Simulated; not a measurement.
# GeSb₂Te₄: a phonon dispersion with imaginary modes

GeSb₂Te₄ in the trigonal space group R3̄m, a = 4.248 Å and c = 38.764 Å. The plot shows phonons computed with PBEsol by linear response on a 3 × 3 × 3 mesh of wavevectors, at the computed lattice constants.

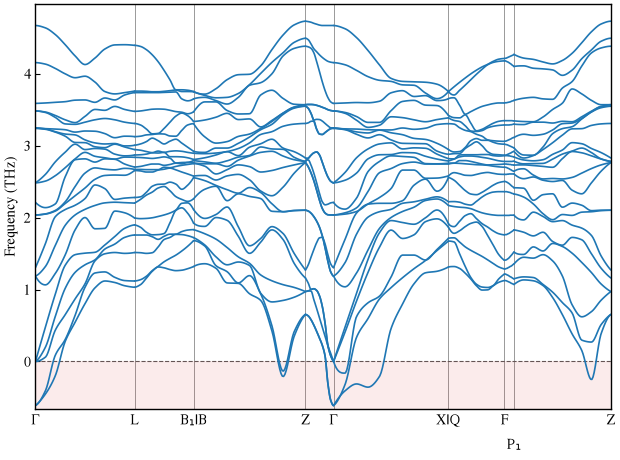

Imaginary frequencies are drawn below zero, as usual. Two branches dip below zero; the softest mode has 0.61i THz, at Γ. In the harmonic approximation the energy therefore falls when the atoms are displaced along that mode, so this structure of GeSb₂Te₄ isn't a minimum of the energy with PBEsol. So small an imaginary frequency can change sign with the volume or the settings. Vibrations at finite temperature, which this calculation leaves out, can still hold such a structure together.

Measured cost: 39 s on 1 × NVIDIA GB200 (shared by up to 2 runs) with 16 threads of Arm Neoverse V2, shared host (DFPT phonons, PBEsol, GeSb2Te4, 7 atoms, k-mesh 9×9×9, cutoff 420 eV, q-mesh 3×3×3).
